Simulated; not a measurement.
# Atoms in GaCl₂

GaCl₂ (space group Pnna, No. 52); a = 6.945 Å, b = 9.089 Å and c = 9.164 Å. This is the relaxed structure, by LDA.

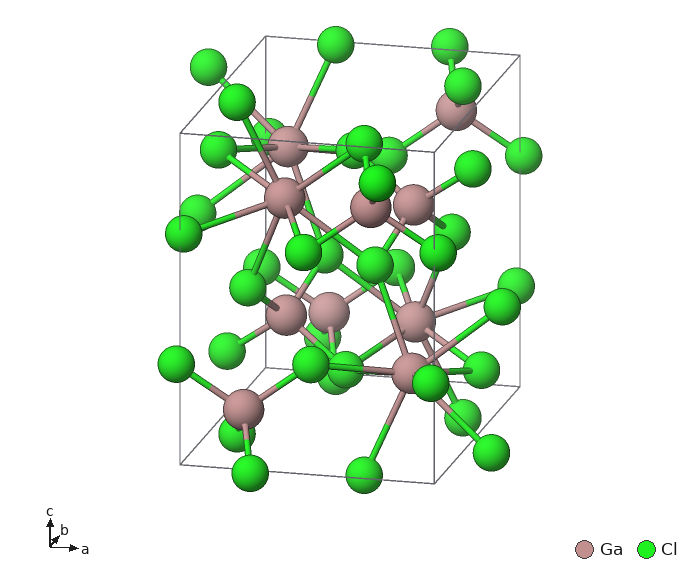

Thin lines mark the conventional cell. Atoms beyond the cell are drawn where they complete the neighbours of those inside.

Of the 8 Ga atoms in the cell, 4 have four Cl neighbours, 2.17–2.18 Å away, at the corners of a tetrahedron. The other 4 have eight Cl neighbours, 3.00–3.02 Å away. Each Cl is bound to three Ga. The bonds link all atoms into one three-dimensional net.

The conventional cell holds 8 formula units in 578.5 Å³, which makes a density of 3.23 g/cm³. The structure is taken as given: this run doesn't tell whether it is the form that the compound takes at room conditions.

Run time: 2.4 min on 4 threads of Arm Neoverse V2, shared host (cell relaxation, LDA, GaCl2, 24 atoms, k-mesh 4×3×3, cutoff 420 eV).
